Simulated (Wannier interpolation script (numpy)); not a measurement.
# Ga₂Pt under strain: spin Hall conductivity

Ga₂Pt, cubic, space group Fm3̄m (No. 225), with a = 5.911 Å. The run is a PBE calculation with spin–orbit coupling in Quantum ESPRESSO; Wannier functions (4 × 4 × 4 k-points) carry it to the 92 × 92 × 92 points of the sum, with Fermi occupations at 300 K. σ^z_xy is the flow along x of spin along z, driven by a field along y. Values are in (ħ/e) S/cm and double in the other common unit, ħ/2e. The other runs scale all edges of this cell.

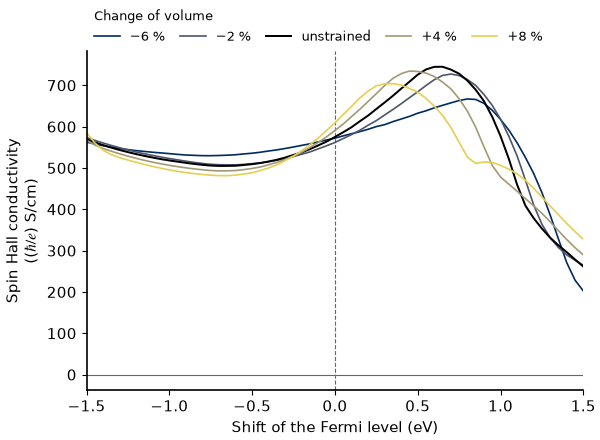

| change of volume | cell volume (Å³) | spin Hall conductivity σ^z_xy at the Fermi level ((ħ/e) S/cm) |
| --- | --- | --- |
| −6 % | 48.53 | 572 |
| −2 % | 50.60 | 562 |
| unstrained | 51.63 | 575 |
| +4 % | 53.70 | 591 |
| +8 % | 55.76 | 609 |

At the Fermi level the spin Hall conductivity σ^z_xy stays within 562 to 609 (ħ/e) S/cm over the series. Each curve has its own Fermi level as zero. The sums over the strained cells run over 88 × 88 × 88 or 92 × 92 × 92 points. What impurities add to the effect isn't part of this sum.

Measured cost of this study's runs, whether or not they are used above (PBE, spin-orbit, Ga2Pt, 3 atoms, cutoff 966 eV), on shared hosts:

| program | run | k-mesh | hardware | runs | wall time |
| --- | --- | --- | --- | --- | --- |
| Quantum ESPRESSO's pw.x | SCF | 6×6×6 | 8 MPI ranks of Arm Neoverse V1 | 5 | 30 s each |
| Quantum ESPRESSO's pw.x | states at fixed density | 4×4×4 | 8 MPI ranks of Arm Neoverse V1 | 5 | 2.3 to 2.5 min each |
| Wannier interpolation script | sums over meshes up to 92×92×92 | 4×4×4 | 8 threads of Arm Neoverse V1 | 4 | 24 to 52 s each |
| Wannier interpolation script | sums over meshes up to 88×88×88 | 4×4×4 | 8 threads of Arm Neoverse V1 | 1 | 50 s |

Each time is that of one step. Some steps read the files of earlier runs, which need not all be listed here.
